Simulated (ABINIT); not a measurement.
**Run report: FeO, hubbard response calculation (part 1 of 4)**

The run: hubbard response calculation of FeO (R-3m, 2 atoms in the cell). Method and program: Kohn-Sham DFT of a periodic cell, PBE, DFT+U, unnamed-code PAW PBE default generated set, frozen core, spin-polarised (ABINIT 10.8.3).

The structure derives from an entry of the Crystallography Open Database.

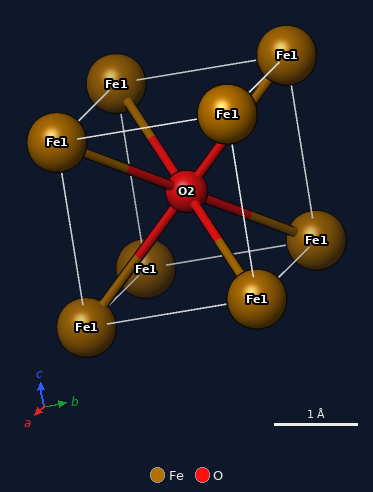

**Figure 1.** The structure as given in the input (ball-and-stick view of the reduced cell, seen slightly off an axis; atoms are numbered from 1 in the order of the input). An atom can appear more than once, as a periodic image.

### The input
```
# Datasets
ndtset 3

# Pseudopotentials
pp_dirpath "./"
pseudos "Fe.GGA_PBE-dft.xml, O.GGA_PBE-dft.xml"

# Structure
acell 3*1.0 Angstrom
rprim
     1.5188209023     0.8768916568     2.5195772846
    -1.5188209023     0.8768916568     2.5195772846
     0.0000000000    -1.7537833136     2.5195772846
ntypat 2
znucl 26 8
natom 2
typat 1 2
xred
            0.0            0.0            0.0
            1/2            1/2            1/2

# Plane-wave basis
ecut 14.0
pawecutdg 28.0
pawxcdev 0
pawovlp 30

# k points
kptopt 2
ngkpt 6 6 6
nshiftk 1
shiftk 0.0 0.0 0.0

# Exchange and correlation
ixc 11

# Bands and occupations
nband 16
occopt 3
tsmear 0.00183747

# Spin
nsppol 2
spinat
     0.0000000000     0.0000000000     3.0000000000
     0.0000000000     0.0000000000     0.0000000000
nsym 1

# DFT+U
usepawu 1
lpawu 2 -1
upawu 0.0 0.0 eV
jpawu 0.0 0.0 eV
dmatpuopt 2

# SCF cycle
nstep 120
tolvrs 1.0e-9

# Output
prteig 0
prtebands 0
prtden 0
prtwf 0

# Linear response
irdwfk 1
macro_uj 1
pawujat 1
pawujv1 -0.1 eV
pawujv2 0.05 eV
pawujv3 0.1 eV
```

### File gs.abi
```
# Pseudopotentials
pp_dirpath "./"
pseudos "Fe.GGA_PBE-dft.xml, O.GGA_PBE-dft.xml"

# Structure
acell 3*1.0 Angstrom
rprim
     1.5188209023     0.8768916568     2.5195772846
    -1.5188209023     0.8768916568     2.5195772846
     0.0000000000    -1.7537833136     2.5195772846
ntypat 2
znucl 26 8
natom 2
typat 1 2
xred
            0.0            0.0            0.0
            1/2            1/2            1/2

# Plane-wave basis
ecut 14.0
pawecutdg 28.0
pawxcdev 0
pawovlp 30

# k points
kptopt 2
ngkpt 6 6 6
nshiftk 1
shiftk 0.0 0.0 0.0

# Exchange and correlation
ixc 11

# Bands and occupations
nband 16
occopt 3
tsmear 0.00183747

# Spin
nsppol 2
spinat
     0.0000000000     0.0000000000     3.0000000000
     0.0000000000     0.0000000000     0.0000000000
nsym 1

# DFT+U
usepawu 1
lpawu 2 -1
upawu 0.0 0.0 eV
jpawu 0.0 0.0 eV
dmatpuopt 2

# SCF cycle
nstep 120
tolvrs 1.0e-9

# Output
prteig 0
prtebands 0
prtden 0
```

Machine: 1 thread of Arm Neoverse V1, 24 GiB of memory available, shared host.

Command:
```bash
abinit gs.abi > log 2>&1
ln -s gso_WFK runi_DS1_WFK
ln -s gso_WFK runi_DS2_WFK
ln -s gso_WFK runi_DS3_WFK
abinit run.abi > log 2>&1
lruj runo_DS1_LRUJ.nc runo_DS2_LRUJ.nc runo_DS3_LRUJ.nc > lruj.log 2>&1
```

### Log
```
.Version 10.8.3 of ABINIT
 DATASET    1 : space group P1 (#  1); Bravais aP (primitive triclinic)
================================================================================
 Values of the parameters that define the memory need for DATASET  1.
     intxc =       0    ionmov =       0      iscf =      17    lmnmax =      31
     lnmax =       9     mgfft =      20  mpssoang =       4    mqgrid =    3001
     natom =       2  nloc_mem =       2    nspden =       2   nspinor =       1
    nsppol =       2      nsym =       1    n1xccc =       1    ntypat =       2
    occopt =       3   xclevel =       2
       mpw =         349          nfft =        8000          nkpt =         112
 PAW method is used; the additional fine FFT grid is defined by:
   mgfftf=        30    nfftf =     27000
================================================================================
================================================================================

 DATASET    2 : space group P1 (#  1); Bravais aP (primitive triclinic)
================================================================================
 Values of the parameters that define the memory need for DATASET  2.
     intxc =       0    ionmov =       0      iscf =      17    lmnmax =      31
     lnmax =       9     mgfft =      20  mpssoang =       4    mqgrid =    3001
     natom =       2  nloc_mem =       2    nspden =       2   nspinor =       1
    nsppol =       2      nsym =       1    n1xccc =       1    ntypat =       2
    occopt =       3   xclevel =       2
       mpw =         349          nfft =        8000          nkpt =         112
 PAW method is used; the additional fine FFT grid is defined by:
   mgfftf=        30    nfftf =     27000
================================================================================
================================================================================

 DATASET    3 : space group P1 (#  1); Bravais aP (primitive triclinic)
================================================================================
 Values of the parameters that define the memory need for DATASET  3.
     intxc =       0    ionmov =       0      iscf =      17    lmnmax =      31
     lnmax =       9     mgfft =      20  mpssoang =       4    mqgrid =    3001
     natom =       2  nloc_mem =       2    nspden =       2   nspinor =       1
    nsppol =       2      nsym =       1    n1xccc =       1    ntypat =       2
    occopt =       3   xclevel =       2
       mpw =         349          nfft =        8000          nkpt =         112
 PAW method is used; the additional fine FFT grid is defined by:
   mgfftf=        30    nfftf =     27000
================================================================================
================================================================================

--------------------------------------------------------------------------------
------------- Echo of variables that govern the present computation ------------
--------------------------------------------------------------------------------
 -outvars: echo values of preprocessed input variables --------
            acell      1.8897261259E+00  1.8897261259E+00  1.8897261259E+00 Bohr
              amu      5.58470000E+01  1.59994000E+01
         atvshift1      -0.00367   -0.00367   -0.00367   -0.00367   -0.00367
                        -0.00367   -0.00367   -0.00367   -0.00367   -0.00367
                         0.00000    0.00000    0.00000    0.00000    0.00000
                         0.00000    0.00000    0.00000    0.00000    0.00000
         atvshift2       0.00184    0.00184    0.00184    0.00184    0.00184
                         0.00184    0.00184    0.00184    0.00184    0.00184
                         0.00000    0.00000    0.00000    0.00000    0.00000
                         0.00000    0.00000    0.00000    0.00000    0.00000
         atvshift3       0.00367    0.00367    0.00367    0.00367    0.00367
                         0.00367    0.00367    0.00367    0.00367    0.00367
                         0.00000    0.00000    0.00000    0.00000    0.00000
                         0.00000    0.00000    0.00000    0.00000    0.00000
           diemix      4.50000000E-01
             ecut      1.40000000E+01 Hartree
           irdwfk           1
                       outvar_i_n : Printing only first  50 k-points.
              ixc          11
           jdtset        1    2    3
                       outvar_i_n : Printing only first  50 k-points.
           kptopt           2
         kptrlatt        6    0    0      0    6    0      0    0    6
          kptrlen      3.44418665E+01
            lpawu           2      -1
         macro_uj        1
            natom           2
            nband          16
        natvshift        5
           ndtset           3
            ngfft          20      20      20
          ngfftdg          30      30      30
             nkpt         112
           nspden           2
           nsppol           2
            nstep         120
             nsym           1
           ntypat           2
                       prtocc : prtvol=0, do not print more k-points.
                       1.000000  1.000000  1.000000  1.000000  1.000000  1.000000
                       1.000000  1.000000  1.000000  1.000000  1.000000  0.000000
                       0.000000  0.000000  0.000000  0.000000
                       1.000000  1.000000  1.000000  1.000000  1.000000  1.000000
                       1.000000  1.000000  1.000000  1.000000  1.000000  0.000000
                       0.000000  0.000000  0.000000  0.000000
                       1.000000  1.000000  1.000000  1.000000  1.000000  1.000000
                       1.000000  1.000000  1.000000  1.000000  1.000000  0.000000
                       0.000000  0.000000  0.000000  0.000000
                       1.000000  1.000000  1.000000  1.000000  1.000000  1.000000
                       1.000000  1.000000  1.000000  1.000000  1.000000  0.000000
                       0.000000  0.000000  0.000000  0.000000
                       1.000000  1.000000  1.000000  1.000000  1.000000  1.000000
                       1.000000  1.000000  1.000000  1.000000  1.000000  0.000000
                       0.000000  0.000000  0.000000  0.000000
                       1.000000  1.000000  1.000000  1.000000  1.000000  1.000000
                       1.000000  1.000000  1.000000  1.000000  1.000000  0.000000
                       0.000000  0.000000  0.000000  0.000000
                       1.000000  1.000000  1.000000  1.000000  1.000000  1.000000
                       1.000000  1.000000  1.000000  1.000000  1.000000  0.000000
                       0.000000  0.000000  0.000000  0.000000
                       1.000000  1.000000  1.000000  1.000000  1.000000  1.000000
                       1.000000  1.000000  1.000000  1.000000  1.000000  0.000000
                       0.000000  0.000000  0.000000  0.000000
                       1.000000  1.000000  1.000000  1.000000  1.000000  1.000000
                       1.000000  1.000000  1.000000  1.000000  1.000000  0.000000
                       0.000000  0.000000  0.000000  0.000000
                       1.000000  1.000000  1.000000  1.000000  1.000000  1.000000
                       1.000000  1.000000  1.000000  1.000000  1.000000  0.000000
                       0.000000  0.000000  0.000000  0.000000
                       1.000000  1.000000  1.000000  1.000000  1.000000  1.000000
                       1.000000  1.000000  1.000000  1.000000  1.000000  0.000000
                       0.000000  0.000000  0.000000  0.000000
                       1.000000  1.000000  1.000000  1.000000  1.000000  1.000000
                       1.000000  1.000000  1.000000  1.000000  1.000000  0.000000
                       0.000000  0.000000  0.000000  0.000000
                       1.000000  1.000000  1.000000  1.000000  1.000000  1.000000
                       1.000000  1.000000  1.000000  1.000000  1.000000  0.000000
                       0.000000  0.000000  0.000000  0.000000
                       1.000000  1.000000  1.000000  1.000000  1.000000  1.000000
                       1.000000  1.000000  1.000000  1.000000  1.000000  0.000000
                       0.000000  0.000000  0.000000  0.000000
                       1.000000  1.000000  1.000000  1.000000  1.000000  1.000000
                       1.000000  1.000000  1.000000  1.000000  1.000000  0.000000
                       0.000000  0.000000  0.000000  0.000000
                       1.000000  1.000000  1.000000  1.000000  1.000000  1.000000
                       1.000000  1.000000  1.000000  1.000000  1.000000  0.000000
                       0.000000  0.000000  0.000000  0.000000
                       1.000000  1.000000  1.000000  1.000000  1.000000  1.000000
                       1.000000  1.000000  1.000000  1.000000  1.000000  0.000000
                       0.000000  0.000000  0.000000  0.000000
                       1.000000  1.000000  1.000000  1.000000  1.000000  1.000000
                       1.000000  1.000000  1.000000  1.000000  1.000000  0.000000
                       0.000000  0.000000  0.000000  0.000000
                       1.000000  1.000000  1.000000  1.000000  1.000000  1.000000
                       1.000000  1.000000  1.000000  1.000000  1.000000  0.000000
                       0.000000  0.000000  0.000000  0.000000
                       1.000000  1.000000  1.000000  1.000000  1.000000  1.000000
                       1.000000  1.000000  1.000000  1.000000  1.000000  0.000000
                       0.000000  0.000000  0.000000  0.000000
                       1.000000  1.000000  1.000000  1.000000  1.000000  1.000000
                       1.000000  1.000000  1.000000  1.000000  1.000000  0.000000
                       0.000000  0.000000  0.000000  0.000000
                       1.000000  1.000000  1.000000  1.000000  1.000000  1.000000
                       1.000000  1.000000  1.000000  1.000000  1.000000  0.000000
                       0.000000  0.000000  0.000000  0.000000
                       1.000000  1.000000  1.000000  1.000000  1.000000  1.000000
                       1.000000  1.000000  1.000000  1.000000  1.000000  0.000000
                       0.000000  0.000000  0.000000  0.000000
                       1.000000  1.000000  1.000000  1.000000  1.000000  1.000000
                       1.000000  1.000000  1.000000  1.000000  1.000000  0.000000
                       0.000000  0.000000  0.000000  0.000000
                       1.000000  1.000000  1.000000  1.000000  1.000000  1.000000
                       1.000000  1.000000  1.000000  1.000000  1.000000  0.000000
                       0.000000  0.000000  0.000000  0.000000
                       1.000000  1.000000  1.000000  1.000000  1.000000  1.000000
                       1.000000  1.000000  1.000000  1.000000  1.000000  0.000000
                       0.000000  0.000000  0.000000  0.000000
                       1.000000  1.000000  1.000000  1.000000  1.000000  1.000000
                       1.000000  1.000000  1.000000  1.000000  1.000000  0.000000
                       0.000000  0.000000  0.000000  0.000000
                       1.000000  1.000000  1.000000  1.000000  1.000000  1.000000
                       1.000000  1.000000  1.000000  1.000000  1.000000  0.000000
                       0.000000  0.000000  0.000000  0.000000
                       1.000000  1.000000  1.000000  1.000000  1.000000  1.000000
                       1.000000  1.000000  1.000000  1.000000  1.000000  0.000000
                       0.000000  0.000000  0.000000  0.000000
                       1.000000  1.000000  1.000000  1.000000  1.000000  1.000000
                       1.000000  1.000000  1.000000  1.000000  1.000000  0.000000
                       0.000000  0.000000  0.000000  0.000000
                       1.000000  1.000000  1.000000  1.000000  1.000000  1.000000
                       1.000000  1.000000  1.000000  1.000000  1.000000  0.000000
                       0.000000  0.000000  0.000000  0.000000
                       1.000000  1.000000  1.000000  1.000000  1.000000  1.000000
                       1.000000  1.000000  1.000000  1.000000  1.000000  0.000000
                       0.000000  0.000000  0.000000  0.000000
                       1.000000  1.000000  1.000000  1.000000  1.000000  1.000000
                       1.000000  1.000000  1.000000  1.000000  1.000000  0.000000
                       0.000000  0.000000  0.000000  0.000000
                       1.000000  1.000000  1.000000  1.000000  1.000000  1.000000
                       1.000000  1.000000  1.000000  1.000000  1.000000  0.000000
                       0.000000  0.000000  0.000000  0.000000
                       1.000000  1.000000  1.000000  1.000000  1.000000  1.000000
                       1.000000  1.000000  1.000000  1.000000  1.000000  0.000000
                       0.000000  0.000000  0.000000  0.000000
                       1.000000  1.000000  1.000000  1.000000  1.000000  1.000000
                       1.000000  1.000000  1.000000  1.000000  1.000000  0.000000
                       0.000000  0.000000  0.000000  0.000000
                       1.000000  1.000000  1.000000  1.000000  1.000000  1.000000
                       1.000000  1.000000  1.000000  1.000000  1.000000  0.000000
                       0.000000  0.000000  0.000000  0.000000
                       1.000000  1.000000  1.000000  1.000000  1.000000  1.000000
                       1.000000  1.000000  1.000000  1.000000  1.000000  0.000000
                       0.000000  0.000000  0.000000  0.000000
                       1.000000  1.000000  1.000000  1.000000  1.000000  1.000000
                       1.000000  1.000000  1.000000  1.000000  1.000000  0.000000
                       0.000000  0.000000  0.000000  0.000000
                       1.000000  1.000000  1.000000  1.000000  1.000000  1.000000
                       1.000000  1.000000  1.000000  1.000000  1.000000  0.000000
                       0.000000  0.000000  0.000000  0.000000
                       1.000000  1.000000  1.000000  1.000000  1.000000  1.000000
                       1.000000  1.000000  1.000000  1.000000  1.000000  0.000000
                       0.000000  0.000000  0.000000  0.000000
                       1.000000  1.000000  1.000000  1.000000  1.000000  1.000000
                       1.000000  1.000000  1.000000  1.000000  1.000000  0.000000
                       0.000000  0.000000  0.000000  0.000000
                       1.000000  1.000000  1.000000  1.000000  1.000000  1.000000
                       1.000000  1.000000  1.000000  1.000000  1.000000  0.000000
                       0.000000  0.000000  0.000000  0.000000
                       1.000000  1.000000  1.000000  1.000000  1.000000  1.000000
                       1.000000  1.000000  1.000000  1.000000  1.000000  0.000000
                       0.000000  0.000000  0.000000  0.000000
                       1.000000  1.000000  1.000000  1.000000  1.000000  1.000000
                       1.000000  1.000000  1.000000  1.000000  1.000000  0.000000
                       0.000000  0.000000  0.000000  0.000000
                       1.000000  1.000000  1.000000  1.000000  1.000000  1.000000
                       1.000000  1.000000  1.000000  1.000000  1.000000  0.000000
                       0.000000  0.000000  0.000000  0.000000
                       1.000000  1.000000  1.000000  1.000000  1.000000  1.000000
                       1.000000  1.000000  1.000000  1.000000  1.000000  0.000000
                       0.000000  0.000000  0.000000  0.000000
                       1.000000  1.000000  1.000000  1.000000  1.000000  1.000000
                       1.000000  1.000000  1.000000  1.000000  1.000000  0.000000
                       0.000000  0.000000  0.000000  0.000000
                       1.000000  1.000000  1.000000  1.000000  1.000000  1.000000
                       1.000000  1.000000  1.000000  1.000000  1.000000  0.000000
                       0.000000  0.000000  0.000000  0.000000
                       1.000000  1.000000  1.000000  1.000000  1.000000  1.000000
                       1.000000  1.000000  1.000000  1.000000  1.000000  0.000000
                       0.000000  0.000000  0.000000  0.000000
                       prtocc : prtvol=0, do not print more k-points.
           occopt           3
        pawecutdg      2.80000000E+01 Hartree
          pawovlp      3.0000000000E+01
           pawujv1    -3.6749322176E-03 Hartree
           pawujv2     1.8374661088E-03 Hartree
           pawujv3     3.6749322176E-03 Hartree
         pawxcdev           0
           prtden           0
        prtebands           0
           prteig           0
            prtwf           0
            rprim      1.5188209023E+00  8.7689165680E-01  2.5195772846E+00
                      -1.5188209023E+00  8.7689165680E-01  2.5195772846E+00
                       0.0000000000E+00 -1.7537833136E+00  2.5195772846E+00
          spgroup           1
           spinat      0.0000000000E+00  0.0000000000E+00  3.0000000000E+00
                       0.0000000000E+00  0.0000000000E+00  0.0000000000E+00
           tolvrs      1.00000000E-09
           tsmear      1.83747000E-03 Hartree
            typat      1  2
          usepawu           1
           useylm           1
                       outvars : Printing only first  50 k-points.
```

Timing: the ABINIT run behind this (2 atoms in its input) needed 4.6 min of wall time on one thread of Arm Neoverse V1. The machine was shared, so the time is rough.
